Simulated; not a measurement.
## V_i (10-fold void) in LiMgVO4 (Cmcm), charge +1

Wanted: the geometry of V_i (10-fold void) at charge +1 in LiMgVO4 (Cmcm), and the states that it brings. We take a cell of 56 host atoms with 1 V put in.

Program: an electronic-structure code. Level of theory: plane-wave PAW DFT, PBEsol; relaxation and single points of a defect supercell at fixed charge in a uniform background. Results are calculated unless marked as measured.

### 1. Set-up

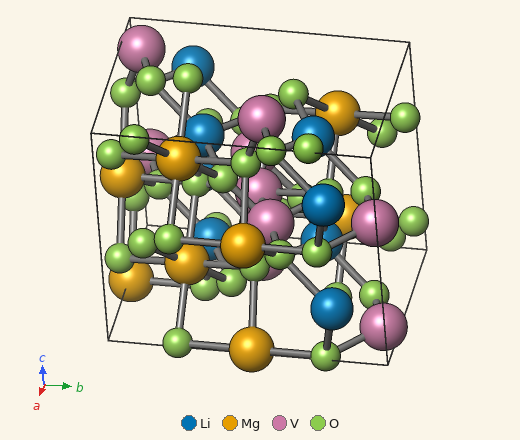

The cell as given, slightly off an axis (lithium blue, magnesium orange, vanadium pink, oxygen green). Bonds to atoms that aren't drawn are left out. Some periodic images of atoms are drawn too.

The cell holds 57 atoms: 8 Li, 8 Mg, 9 V and 32 O. Its edges and angles: a = 10.594 Å, b = 8.385 Å, c = 10.248 Å, α = 68.5°, β = 47.4°, γ = 64.1°. It derives from LiMgVO4 (space group Cmcm). Nearest the centre at fractional (0.512, 0.488, 0.488): V57 at 0.00 Å, V18 at 2.00 Å, V23 at 2.00 Å, O31 at 2.00 Å, O45 at 2.00 Å, Li2 at 2.09 Å, Li7 at 2.09 Å, O52 at 2.18 Å. The cell carries charge +1.

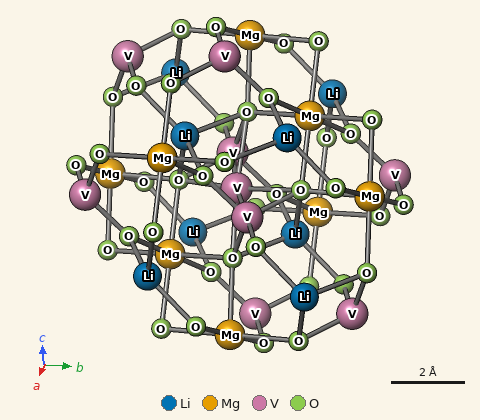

The atoms within 5 Å of the centre.

The host's dielectric constants go in as inputs: (3.63, 3.69, 3.60) for the electrons alone, (12.15, 8.58, 7.38) with the ions, from a response run on this crystal (DFPT, PBEsol) at that run's own cell.

The cell's shortest repeat is 8.4 Å.

The run is spin-polarised, with the moment locked to 2 μB.

### 2. Geometry, PBEsol

Random displacements of about 0.05 Å break the site symmetry at the start, so that the relaxation can reach a distorted minimum if there is one. Forces are taken at one point at (¼, ¼, ¼). The cell holds 1 electron fewer than the neutral one, with a uniform background that keeps it neutral on the whole. The moment is locked at 2 μB to get this spin state; other moments, where tried, are runs of their own.

Contents of qp1_M2.relax/input.yaml:

```yaml
crystal:
  lattice:
    - [0.0, 8.5717248, 6.22503206]
    - [5.61714234, 0.0, 6.22503206]
    - [5.61714234, 8.5717248, 0.0]
  atoms:
    - { symbol: Li, position: [0.4561773, 0.2938227, 0.2061773] }
    - { symbol: Li, position: [0.4561773, 0.2938227, 0.7061773] }
    - { symbol: Li, position: [0.9561773, 0.7938227, 0.2061773] }
    - { symbol: Li, position: [0.9561773, 0.7938227, 0.7061773] }
    - { symbol: Li, position: [0.0438227, 0.2061773, 0.2938227] }
    - { symbol: Li, position: [0.0438227, 0.2061773, 0.7938227] }
    - { symbol: Li, position: [0.5438227, 0.7061773, 0.2938227] }
    - { symbol: Li, position: [0.5438227, 0.7061773, 0.7938227] }
    - { symbol: Mg, position: [0.0, 0.5, 0.0] }
    - { symbol: Mg, position: [0.0, 0.5, 0.5] }
    - { symbol: Mg, position: [0.5, 0.0, 0.0] }
    - { symbol: Mg, position: [0.5, 0.0, 0.5] }
    - { symbol: Mg, position: [0.25, 0.75, 0.25] }
    - { symbol: Mg, position: [0.25, 0.75, 0.75] }
    - { symbol: Mg, position: [0.75, 0.25, 0.25] }
    - { symbol: Mg, position: [0.75, 0.25, 0.75] }
    - { symbol: V, position: [0.30234376, 0.44765624, 0.05234376] }
    - { symbol: V, position: [0.30234376, 0.44765624, 0.55234376] }
    - { symbol: V, position: [0.80234376, 0.94765624, 0.05234376] }
    - { symbol: V, position: [0.80234376, 0.94765624, 0.55234376] }
    - { symbol: V, position: [0.19765624, 0.05234376, 0.44765624] }
    - { symbol: V, position: [0.19765624, 0.05234376, 0.94765624] }
    - { symbol: V, position: [0.69765624, 0.55234376, 0.44765624] }
    - { symbol: V, position: [0.69765624, 0.55234376, 0.94765624] }
    - { symbol: O, position: [0.35567399, 0.61446977, 0.38553023] }
    - { symbol: O, position: [0.35567399, 0.61446977, 0.88553023] }
    - { symbol: O, position: [0.85567399, 0.11446977, 0.38553023] }
    - { symbol: O, position: [0.85567399, 0.11446977, 0.88553023] }
    - { symbol: O, position: [0.25754378, 0.99245622, 0.26235582] }
    - { symbol: O, position: [0.25754378, 0.99245622, 0.76235582] }
    - { symbol: O, position: [0.75754378, 0.49245622, 0.26235582] }
    - { symbol: O, position: [0.75754378, 0.49245622, 0.76235582] }
    - { symbol: O, position: [0.24245622, 0.50754378, 0.23764418] }
    - { symbol: O, position: [0.24245622, 0.50754378, 0.73764418] }
    - { symbol: O, position: [0.74245622, 0.00754378, 0.23764418] }
    - { symbol: O, position: [0.74245622, 0.00754378, 0.73764418] }
    - { symbol: O, position: [0.36446977, 0.10567399, 0.39432601] }
    - { symbol: O, position: [0.36446977, 0.10567399, 0.89432601] }
    - { symbol: O, position: [0.86446977, 0.60567399, 0.39432601] }
    - { symbol: O, position: [0.86446977, 0.60567399, 0.89432601] }
    - { symbol: O, position: [0.14432601, 0.88553023, 0.11446977] }
    - { symbol: O, position: [0.14432601, 0.88553023, 0.61446977] }
    - { symbol: O, position: [0.64432601, 0.38553023, 0.11446977] }
    - { symbol: O, position: [0.64432601, 0.38553023, 0.61446977] }
    - { symbol: O, position: [0.48764418, 0.26235582, 0.49245622] }
    - { symbol: O, position: [0.48764418, 0.26235582, 0.99245622] }
    - { symbol: O, position: [0.98764418, 0.76235582, 0.49245622] }
    - { symbol: O, position: [0.98764418, 0.76235582, 0.99245622] }
    - { symbol: O, position: [0.01235582, 0.23764418, 0.00754378] }
    - { symbol: O, position: [0.01235582, 0.23764418, 0.50754378] }
    - { symbol: O, position: [0.51235582, 0.73764418, 0.00754378] }
    - { symbol: O, position: [0.51235582, 0.73764418, 0.50754378] }
    - { symbol: O, position: [0.13553023, 0.39432601, 0.10567399] }
    - { symbol: O, position: [0.13553023, 0.39432601, 0.60567399] }
    - { symbol: O, position: [0.63553023, 0.89432601, 0.10567399] }
    - { symbol: O, position: [0.63553023, 0.89432601, 0.60567399] }
  supercell: [1, 1, 1]
  defects:
    - { interstitial: { symbol: V, position: [0.512065, 0.487935, 0.487935] } }
total_charge: 1
basis:
  ecutwfc: 420
  xc_grid: 2
hamiltonian:
  xc: pbesol
kpoints:
  mp_grid: { grid: [1, 1, 1], shift: [0.25, 0.25, 0.25] }
magnetization:
  spin_polarized: true
  initial_magnetization: 2
  spin_locking: { lock_magnetization: hard }
scf:
  occupations: { method: fixed }
  max_iter: 100
output:
  forces: true
  charged_corrections: { epsilon: [3.63, 3.69, 3.6], static_epsilon: [12.15, 8.58, 7.38] }
relax:
  f_tol: 0.02
  max_steps: 80
  random_displacement: { amplitude: 0.05, seed: 716 }
checkpoint:
  write: "../qp1_M2.relax.run"
  compress: false
  write_wavefunctions: true
  write_every: 100000
```

Launch:

```bash
dft run input.yaml --threads 4 --pin off --max-ram 7536MiB --backend cpu --events-out ev --progress --plain --runs-dir out
```

Numbers of over 12 decimals in the logs are rounded to 6 here.

Log:

```text
[... repeated set-up lines and file paths are left out, and long positions are rounded to six places ...]
Engine: dft, aarch64-unknown-linux-gnu
Pseudopotentials: kind: paw
Pseudopotential: Li, paw, valence charge 3, recommended cutoff 420 eV (normal), Li.paw
Pseudopotential: Mg, paw, valence charge 10, recommended cutoff 420 eV (normal), Mg.paw
Pseudopotential: V, paw, valence charge 13, recommended cutoff 420 eV (normal), V.paw
Pseudopotential: O, paw, valence charge 6, recommended cutoff 420 eV (normal), O.paw
Functional definition: PBEsol
  exchange = pbesol_x
  correlation = pbesol_c
Crystal: 57 atoms, lattice volume = 599.453 Å³
Basis set: ecut = 420 eV, 11639 PW (Γ), exchange–correlation on 144×120×144 points (8 copies of the dense FFT grid, shifted against one another)
Bands: 264, of which v1, the nominal top of the filled ones, is band 206 counted from 1 (205 counted from 0)
Symmetry: 1 space group operations
k-points: 1
Non-local potential: Li, projectors of the file, l = 0: 3, l = 1: 2, l = 2: 1
Non-local potential: Mg, projectors of the file, l = 0: 3, l = 1: 2, l = 2: 1
Non-local potential: V, projectors of the file, l = 0: 3, l = 1: 2, l = 2: 3, l = 3: 1
Non-local potential: O, projectors of the file, l = 0: 2, l = 1: 2, l = 2: 1
PAW form: soft (Blöchl's): semilocal exchange-correlation on the pseudo side does not see the compensation charge
PAW frozen core: Mg, regenerated for the run's functional, and the local potential with it (the file was generated under x = pbe(κ = 0.804, μ = 0.219515), c = pbe(β = 0.066725))
PAW frozen core: V, regenerated for the run's functional, and the local potential with it (the file was generated under x = pbe(κ = 0.804, μ = 0.219515), c = pbe(β = 0.066725))
PAW frozen core: O, regenerated for the run's functional, and the local potential with it (the file was generated under x = pbe(κ = 0.804, μ = 0.219515), c = pbe(β = 0.066725))
PAW one-centre angular grid: Li, 110 points (default); XC on 64 Gauss nodes
PAW one-centre angular grid: Mg, 110 points (default); XC on 64 Gauss nodes
PAW one-centre angular grid: V, 590 points (default); XC on 64 Gauss nodes
PAW one-centre angular grid: O, 110 points (default); XC on 64 Gauss nodes
Initial density: superposition of atomic densities (chi_scale 0.1, normalization cell, long waves kept (reshape's long-wave potential 0.35 eV rms))
Starting moments: Σ|m| = 2 μB on 57 of 57 sites
Initial wavefunctions: pseudopotential atomic-orbital guess
Functional: x = pbesol(κ = 0.804, μ = 0.123457), c = pbesol(β = 0.046)
SCF iter   1: F=—  HF=-60941.061388 eV  |F-HF|=—  |Δ(HF+E_count)|=         —  Δρ=1.17e-1 (↑1.13e-1 ↓1.17e-1)  dr2=6.22e2  dr2_m=2.26e-1  M=2.000 μB ∫|m|=2.038 μB  β_m=0.30  ethr=3.10e-3  ⟨swp⟩=4.0  Hψ=1516  notcnv=0  defer=87
preconditioner: auto → Resta (q_TF=auto, 2.563 Å⁻¹)  ε∞=6.0  [insulator: Δε(μ)=0.047 eV  Ē_g=10.932 eV  n_scr=182 (ndim 8)  ℏωp=24.5 eV  f_vac=0.000  ε∞_Penn≈6.0]
spin=Collinear: Resta preconditioning applied to the charge; magnetization (m = ρ↑ − ρ↓) channel mixes plain (no charge-response kernel on spin).
SCF iter   2: F=—  HF=-60917.043427 eV  |F-HF|=—  |Δ(HF+E_count)|=    2.40e1  Δρ=6.56e-2 (↑6.56e-2 ↓6.41e-2)  dr2=1.22e2  dr2_m=8.82e-1  M=2.000 μB ∫|m|=2.073 μB  β_m=0.26  ethr=3.10e-3  ⟨swp⟩=3.5  Hψ=1263  notcnv=0  defer=103
SCF iter   3: F=—  HF=-60901.412845 eV  |F-HF|=—  |Δ(HF+E_count)|=    1.56e1  Δρ=4.01e-2 (↑3.57e-2 ↓4.01e-2)  dr2=3.14e1  dr2_m=6.32e-1  M=2.000 μB ∫|m|=2.124 μB  β_m=0.61  ethr=3.10e-3  ⟨swp⟩=4.0  Hψ=959  notcnv=0  defer=104
SCF iter   4: F=—  HF=-60904.589500 eV  |F-HF|=—  |Δ(HF+E_count)|=    3.18e0  Δρ=5.77e-2 (↑5.77e-2 ↓3.72e-2)  dr2=6.49e1  dr2_m=1.44e0  M=2.000 μB ∫|m|=2.287 μB  β_m=0.47  ethr=3.10e-3  ⟨swp⟩=3.0  Hψ=969  notcnv=0  defer=109
SCF iter   5: F=—  HF=-60899.202785 eV  |F-HF|=—  |Δ(HF+E_count)|=    5.39e0  Δρ=3.46e-2 (↑3.46e-2 ↓1.66e-2)  dr2=1.97e1  dr2_m=8.90e-1  M=2.000 μB ∫|m|=2.338 μB  β_m=0.51  ethr=3.10e-3  ⟨swp⟩=2.0  Hψ=948  notcnv=0  defer=111
SCF iter   6: F=—  HF=-60897.361433 eV  |F-HF|=—  |Δ(HF+E_count)|=    1.84e0  Δρ=1.72e-2 (↑1.72e-2 ↓1.26e-2)  dr2=5.26e0  dr2_m=2.57e-1  M=2.000 μB ∫|m|=2.260 μB  β_m=0.48  ethr=3.10e-3  ⟨swp⟩=3.5  Hψ=1057  notcnv=0  defer=109
SCF iter   7: F=—  HF=-60896.980931 eV  |F-HF|=—  |Δ(HF+E_count)|=   3.81e-1  Δρ=9.83e-3 (↑9.83e-3 ↓5.93e-3)  dr2=1.42e0  dr2_m=1.14e-1  M=2.000 μB ∫|m|=2.239 μB  β_m=0.49  ethr=1.28e-3  ⟨swp⟩=2.5  Hψ=853  notcnv=0  defer=108
SCF iter   8: F=—  HF=-60896.861003 eV  |F-HF|=—  |Δ(HF+E_count)|=   1.20e-1  Δρ=4.09e-3 (↑3.66e-3 ↓4.09e-3)  dr2=3.38e-1  dr2_m=2.58e-2  M=2.000 μB ∫|m|=2.194 μB  β_m=0.50  ethr=3.44e-4  ⟨swp⟩=4.0  Hψ=985  notcnv=0  defer=112
SCF iter   9: F=—  HF=-60896.845090 eV  |F-HF|=—  |Δ(HF+E_count)|=   1.59e-2  Δρ=2.18e-3 (↑2.18e-3 ↓2.09e-3)  dr2=1.17e-1  dr2_m=6.98e-3  M=2.000 μB ∫|m|=2.165 μB  β_m=0.48  ethr=8.21e-5  ⟨swp⟩=3.0  Hψ=808  notcnv=0  defer=112
SCF iter  10: F=—  HF=-60896.837124 eV  |F-HF|=—  |Δ(HF+E_count)|=   7.97e-3  Δρ=9.66e-4 (↑9.66e-4 ↓8.12e-4)  dr2=1.61e-2  dr2_m=1.53e-3  M=2.000 μB ∫|m|=2.138 μB  β_m=0.53  ethr=2.83e-5  ⟨swp⟩=4.0  Hψ=742  notcnv=0  defer=112
SCF iter  11: F=—  HF=-60896.837657 eV  |F-HF|=—  |Δ(HF+E_count)|=   5.34e-4  Δρ=7.08e-4 (↑7.08e-4 ↓5.52e-4)  dr2=1.03e-2  dr2_m=3.92e-4  M=2.000 μB ∫|m|=2.130 μB  β_m=0.45  ethr=3.91e-6  ⟨swp⟩=4.0  Hψ=900  notcnv=0  defer=112
SCF iter  12: F=—  HF=-60896.836490 eV  |F-HF|=—  |Δ(HF+E_count)|=   1.17e-3  Δρ=2.08e-4 (↑2.08e-4 ↓2.05e-4)  dr2=1.19e-3  dr2_m=2.64e-5  M=2.000 μB ∫|m|=2.128 μB  β_m=0.48  ethr=2.49e-6  ⟨swp⟩=4.0  Hψ=790  notcnv=0  defer=112
SCF iter  13: F=—  HF=-60896.837352 eV  |F-HF|=—  |Δ(HF+E_count)|=   8.62e-4  Δρ=1.33e-4 (↑1.33e-4 ↓1.22e-4)  dr2=4.85e-4  dr2_m=8.64e-6  M=2.000 μB ∫|m|=2.127 μB  β_m=0.46  ethr=2.88e-7  ⟨swp⟩=3.0  Hψ=846  notcnv=0  defer=112
SCF iter  14: F=—  HF=-60896.837324 eV  |F-HF|=—  |Δ(HF+E_count)|=   2.76e-5  Δρ=7.44e-5 (↑6.97e-5 ↓7.44e-5)  dr2=1.26e-4  dr2_m=7.37e-6  M=2.000 μB ∫|m|=2.127 μB  β_m=0.45  ethr=1.18e-7  ⟨swp⟩=2.0  Hψ=621  notcnv=0  defer=112
SCF iter  15: F=—  HF=-60896.837319 eV  |F-HF|=—  |Δ(HF+E_count)|=   5.16e-6  Δρ=4.03e-5 (↑4.03e-5 ↓2.67e-5)  dr2=2.80e-5  dr2_m=1.91e-6  M=2.000 μB ∫|m|=2.127 μB  β_m=0.50  ethr=3.06e-8  ⟨swp⟩=2.0  Hψ=671  notcnv=0  defer=112
SCF iter  16: F=—  HF=-60896.837319 eV  |F-HF|=—  |Δ(HF+E_count)|=   5.21e-7  Δρ=2.11e-5 (↑2.04e-5 ↓2.11e-5)  dr2=1.25e-5  dr2_m=3.66e-7  M=2.000 μB ∫|m|=2.127 μB  β_m=0.53  ethr=2.43e-9  ⟨swp⟩=4.0  Hψ=1312  notcnv=0
[...]
relax step  35: F+E_penalty+E_count = -60903.09240857 eV  Δ(F+E_penalty+E_count) = -1.145e-3 eV  max|allowed force component| = 8.004e-2 eV/Å  Δτ_max = 0.0167 Å  (13 SCF iters, dr2 threshold 1.66e-6 eV, accepted)
relax step  36: F+E_penalty+E_count = -60903.09333577 eV  Δ(F+E_penalty+E_count) = -9.272e-4 eV  max|allowed force component| = 5.195e-2 eV/Å  Δτ_max = 0.0055 Å  (8 SCF iters, dr2 threshold 6.01e-6 eV, accepted)
relax step  37: F+E_penalty+E_count = -60903.09394867 eV  Δ(F+E_penalty+E_count) = -6.129e-4 eV  max|allowed force component| = 1.553e-2 eV/Å  Δτ_max = 0.0057 Å  (9 SCF iters, dr2 threshold 1.14e-6 eV, accepted)
iter 1 solved again at ethr=6.78e-11 eV; its pass at ethr=3.10e-3 eV (dr2=2.79e-7 eV) is discarded
SCF iter   1: F=—  HF=-60903.093949 eV  |F-HF|=—  |Δ(HF+E_count)|=         —  Δρ=4.13e-6 (↑4.13e-6 ↓3.22e-6)  dr2=2.79e-7  dr2_m=2.51e-8  M=2.000 μB ∫|m|=2.297 μB  β_m=0.30  ethr=6.78e-11  ⟨swp⟩=1.0  Hψ=1232  notcnv=0  defer=95
iter 2 did not close the SCF: its close was put off for a magnetic moment that had not settled (scf_convergence_deferred on its scf_iter line)
SCF iter   2: F=-60903.093949 eV  HF=-60903.093949 eV  |F-HF|=3.41e-8  |Δ(HF+E_count)|=   1.20e-8  Δρ=2.28e-6 (↑1.99e-6 ↓2.28e-6)  dr2=7.16e-8  dr2_m=1.23e-8  M=2.000 μB ∫|m|=2.297 μB  β_m=0.29  ethr=2.43e-11  ⟨swp⟩=2.0  Hψ=1381  notcnv=0
iter 3 did not close the SCF: its close was put off for a magnetic moment that had not settled (scf_convergence_deferred on its scf_iter line)
SCF iter   3: F=-60903.093949 eV  HF=-60903.093949 eV  |F-HF|=3.81e-9  |Δ(HF+E_count)|=   1.86e-9  Δρ=2.25e-6 (↑2.25e-6 ↓1.49e-6)  dr2=3.09e-8  dr2_m=1.49e-8  M=2.000 μB ∫|m|=2.297 μB  β_m=0.54  ethr=1.74e-11  ⟨swp⟩=1.0  Hψ=1165  notcnv=0
iter 4 did not close the SCF: its close was put off for a magnetic moment that had not settled (scf_convergence_deferred on its scf_iter line)
SCF iter   4: F=-60903.093949 eV  HF=-60903.093949 eV  |F-HF|=8.21e-8  |Δ(HF+E_count)|=   1.34e-8  Δρ=2.04e-6 (↑1.93e-6 ↓2.04e-6)  dr2=9.98e-8  dr2_m=5.48e-9  M=2.000 μB ∫|m|=2.297 μB  β_m=0.52  ethr=7.50e-12  ⟨swp⟩=1.0  Hψ=1244  notcnv=0
iter 5 did not close the SCF: its close was put off for a magnetic moment that had not settled (scf_convergence_deferred on its scf_iter line)
SCF iter   5: F=-60903.093949 eV  HF=-60903.093949 eV  |F-HF|=8.09e-8  |Δ(HF+E_count)|=   1.05e-8  Δρ=2.51e-6 (↑2.51e-6 ↓1.26e-6)  dr2=8.79e-8  dr2_m=6.43e-9  M=2.000 μB ∫|m|=2.297 μB  β_m=0.37  ethr=7.50e-12  ⟨swp⟩=1.0  Hψ=1354  notcnv=0
SCF iter   6: F=-60903.093949 eV  HF=-60903.093949 eV  |F-HF|=8.80e-9  |Δ(HF+E_count)|=   5.66e-9  Δρ=1.06e-6 (↑1.06e-6 ↓3.94e-7)  dr2=1.03e-8  dr2_m=1.72e-9  M=2.000 μB ∫|m|=2.296 μB  ethr=7.50e-12  ⟨swp⟩=1.0  Hψ=1273  notcnv=0
SCF 38 converged in 6 iterations: F = -60903.093949 eV  dr2 = 1.03e-8
relax step  38: F+E_penalty+E_count = -60903.09394888 eV  Δ(F+E_penalty+E_count) = -2.158e-7 eV  max|allowed force component| = 1.552e-2 eV/Å  Δτ_max = 0.0000 Å  (6 SCF iters, accepted)
NSCF: frozen V_eff on 1 k-points
the band table was solved once a step of the walk had ended and its energy, with any forces and stress, was formed, with the checks that follow a solve (2133 applications of the Hamiltonian). They found nothing against the state; [...]
SCF converged after 6 iterations
Stability checked in part: among states of this total moment the steps that led to this state did not find it unstable. No probe was made; neither looks for a lower state of another moment (fixed_total_moment; see scf.lower_state_search)
Magnetization: 2.0000 μB (207.0000 up, 205.0000 down)
Absolute magnetization: 2.3013 μB (∫|ρ↑−ρ↓|, with the PAW one-centre terms)
Spin contamination: 0.0111 ħ² per cell (⟨S²⟩ above its minimum at these occupations)
Per-site moments (μB) at R_I (Å): [(0.000130091, 0.794004), (0.0029444, 0.761468), (0.00020447, 0.780029), [... 54 left out ...]
Free energy (F): -60903.093949 eV
Harris-Foulkes:  -60903.093949 eV  (|F-HF|=8.80e-9)
Internal energy: -60903.093949 eV  (E = F + TS)
E sigma→0 (E₀):  -60903.093949 eV
Fermi energy:    8.693818 (↑ 8.693818, ↓ 7.808633) eV
--- Per-component energies (eV) ---
  E_band       = -5908.123366
  E_kinetic    = 9422.737963
  E_local      = -37709.445491  (includes V_loc(G=0)·N_el)
  E_nonlocal   = 1612.040760
  E_hartree    = 14422.543651
  E_xc         = -3814.746622
  E_vxc        = -4887.884581  (∫ρ·V_xc dr)
  E_paw        = -17037.959763  (= ΣΔE_a)
  E_vpaw       = -3190.737507  (= ΣTr[D̂ρ^β])
  E_aug_tail   = 0.081025  (compensation charges beyond the density's cutoff)
  E_ewald      = -27801.292695
  E_core_change = 2.947223  (= ΣΔE_core)
  E_smearing   = -0.000000  (= −TS)
  E_closure    = 0.000000  (closes the sum)
  E_deformation_potential = 16.295271  (in the stress; not in F)
  Σ components = -60903.093949   (vs F -60903.093949, Δ=0.00e0)
--- Forces (eV/Å), atoms counted from 1 ---
  atom   1  Li     0.00033093    -0.00193171    -0.00273026
  atom   2  Li    -0.00136125     0.00026350    -0.00455870
  [... 4 atoms left out ...]
  atom   7  Li    -0.00243757     0.00290243    -0.00280473
  [... 10 atoms left out ...]
  atom  18  V     -0.01370416     0.00053546     0.01089984
  [... 4 atoms left out ...]
  atom  23  V      0.00133338     0.00148773    -0.00111232
  [... 1 atom left out ...]
  atom  25  O     -0.00215626     0.00142238    -0.00082118
  [... 5 atoms left out ...]
  atom  31  O      0.00187200    -0.00428628    -0.00214282
  [... 2 atoms left out ...]
  atom  34  O      0.00114777     0.00032688     0.00138373
  [... 10 atoms left out ...]
  atom  45  O     -0.00506347    -0.00268185    -0.00401431
  [... 6 atoms left out ...]
  atom  52  O     -0.00126479    -0.00195700    -0.00133564
  [... 4 atoms left out ...]
  atom  57  V      0.00667026     0.00257410     0.00978998
  max |Σ_I F_I| component: 3.03e-5 eV/Å
--- Charged-cell corrections in eV (Makov–Payne, q = +1.000 e, ε = [12.150, 8.580, 7.380]) ---
  F (periodic)     = -60903.093949  (uncorrected; the corrections below are reported, never added to it)
  E_corr1          = +0.266744  (monopole, q²α_M/2ε̄L, of the cell on which ε is isotropic)
  F Makov-Payne    = -60902.827205  (F + E_corr1; no measured alignment; for a localised charge, not one spread in a band: unchecked)
  no potential alignment in this run, which stands beside a crystal: run the host's input off dft write-host-input, and read the two finished runs by dft place-levels (neither reads a slab, a wire or a sheet, whose cell leaves a vacuum)
--- Band table (eV) ---
  k-point 0 ↑: bands = ["-66.4283", "-66.4095", "-66.2638", "-66.2345", [... 256 left out ...] "15.5510", "15.6405", "15.9249", "16.0623"]
  k-point 0 ↓: bands = ["-66.4282", "-66.4085", "-66.2635", "-66.2343", [... 256 left out ...] "15.5922", "15.6573", "15.9510", "16.0825"]
--- Relaxed structure (38 steps of the walk, 35 accepted, 0 SCFs on fresh bases) ---
  F+E_penalty+E_count = -60903.09394888 eV   max|allowed force component| = 1.552e-2 eV/Å
  atoms:
    - { symbol: Li, position: [0.460609, 0.282450, 0.194639] }
    - { symbol: Li, position: [0.456937, 0.258327, 0.729320] }
    [... 4 atoms left out ...]
    - { symbol: Li, position: [0.484204, 0.790556, 0.310807] }
    [... 10 atoms left out ...]
    - { symbol: V, position: [0.308345, 0.442112, 0.538317] }
    [... 4 atoms left out ...]
    - { symbol: V, position: [0.649239, 0.608072, 0.591711] }
    [... 1 atom left out ...]
    - { symbol: O, position: [0.380565, 0.607523, 0.372149] }
    [... 5 atoms left out ...]
    - { symbol: O, position: [0.756712, 0.467703, 0.266475] }
    [... 2 atoms left out ...]
    - { symbol: O, position: [0.304596, 0.503199, 0.696051] }
    [... 10 atoms left out ...]
    - { symbol: O, position: [0.507792, 0.260658, 0.489491] }
    [... 6 atoms left out ...]
    - { symbol: O, position: [0.512648, 0.741561, 0.506170] }
    [... 4 atoms left out ...]
    - { symbol: V, position: [0.567221, 0.499739, 0.487278] }
```

Wall time 16 min (4 threads of Arm Neoverse V1, shared host); peak memory 2.1 GiB.

(Continued in part 2 of 2.)

[Logs are printed without paths, hosts, clocks, repeated set-up lines and the standing remarks that a program may print on its own settings, such as how far it seeks lower states.]

[Hosts, paths, dates, database ids (printed as entryN), source tags and the programs' standing remarks are cut or masked in the printed files.]

[A defect's name tells the site on which it was built; relaxed atoms can leave that site.]

[For some hosts the program warned that the k-mesh of the response run may be too coarse for force constants and the static dielectric constant; such warnings are not shown here.]
